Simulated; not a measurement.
# Run report: C2HSe (charge −1), single-point calculation

C2HSe, charge −1, computed with RKS PBE-D4/def2-TZVPPD.

The geometry comes from this level: PBE0-D4/def2-TZVPD.

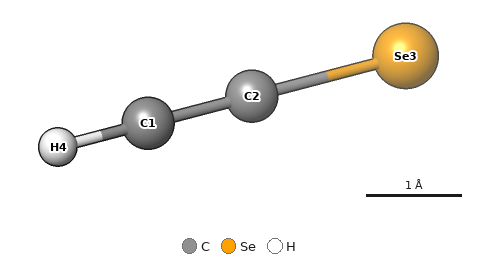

Figure 1. The input geometry (ball-and-stick view, seen at a tilt; atoms are numbered from 1 in the order of the input). Bond lengths as drawn: C–C 1.22 Å, C–H 1.06 Å and C–Se 1.81 Å.

### Input
```yaml
crystal:
  periodic: [false, false, false]
  atoms:
    - {symbol: C, position_ang: [-0.623677, 0.341517, -0.360671]}
    - {symbol: C, position_ang: [0.331363, -0.181265, 0.191639]}
    - {symbol: Se, position_ang: [1.747470, -0.956112, 1.010607]}
    - {symbol: H, position_ang: [-1.455158, 0.795859, -0.841574]}
basis:
  gaussian: {orbitals: "def2-TZVPPD.json"}
total_charge: -1
hamiltonian: {xc: pbe, dispersion: d4}
```

Command:
```bash
dft run in.yaml --threads 2 --pin off --events-out ev --progress --plain --max-ram 4352MiB
```

### Log
```
Functional definition: PBE
  name "PBE"
  cite "Perdew, Burke & Ernzerhof, Phys. Rev. Lett. 77, 3865 (1996) doi:10.1103/PhysRevLett.77.3865"
  parent pbe
  parameter kappa = 0.804
  parameter beta = 0.06672455060314922
  exchange = pbe_x(kappa = kappa, mu = beta*pi^2/3)
  correlation = pbe_c(beta = beta)
830 factors; their error is unknown
mean field evaluation 1: about -67423.3984 eV, gradient 4.6e1 eV
mean field evaluation 2: about -67405.1685 eV, gradient 8.7e1 eV
mean field evaluation 4: about -67427.4160 eV, gradient 1.3e1 eV
mean field evaluation 8: about -67427.8436 eV, gradient 4.4e-2 eV
mean field evaluation 16: about -67427.8255 eV, gradient 5.3e-5 eV
mean field -67427.82551919 eV, -2477.9268836087 hartree, gradient 5.3e-5 eV, S^2 0.000000; 0 other end points of the search recorded, 0 dependent functions left out
reference -67427.82556303 eV, -2477.9268852197 hartree; 24, 24 occupied and 124, 124 virtual orbitals, 830 factors
Total energy: -67427.90850864 eV, -2477.9299334147 hartree
```

### Key numbers

```tsv
quantity	value
outcome	converged
total energy	−67427.9085 eV
mean-field energy	−67427.8256 eV
dispersion energy	−0.0829 eV
SCF solution under orbital rotations	stable
hardware	2 threads of Arm Neoverse V1, 95 GiB of memory available, shared host
wall time	1.9 s (CPU time 3.6 s)
peak memory	0.15 GiB
```
